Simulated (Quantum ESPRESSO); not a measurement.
# How the atoms sit in V₂O₃

Karelianite (V₂O₃), trigonal, space group R3̄c (No. 167), with a = 4.910 Å and c = 14.165 Å. Cell and atoms were relaxed with PBE in Quantum ESPRESSO.

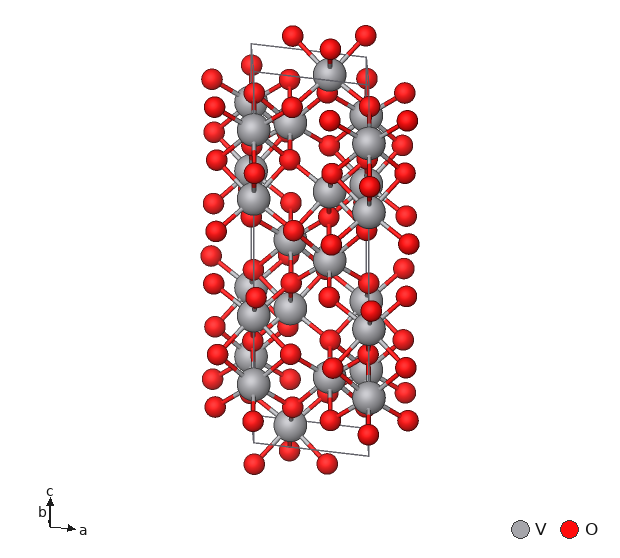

Atoms beyond the cell are drawn where they complete the neighbours of those inside.

**By how many O atoms is V surrounded, and in which shape?** Six O, at the corners of a distorted octahedron, 1.97–2.05 Å away.

**And seen from O: to which atoms is it bound?** To four V.

**Which formula do these two numbers give?** Each V has 6 bonds to O and each O has 4 to V, so there are 6/4 O for each V: V₂O₃.

The run (Quantum ESPRESSO's pw.x, cell relaxation, PBE, spin-polarised, V2O3, 10 atoms, k-mesh 6×6×6, cutoff 612.3 eV) took 17 min on 4 MPI ranks of Arm Neoverse V1, shared host.

[This study's Quantum ESPRESSO runs used version 7.5.]
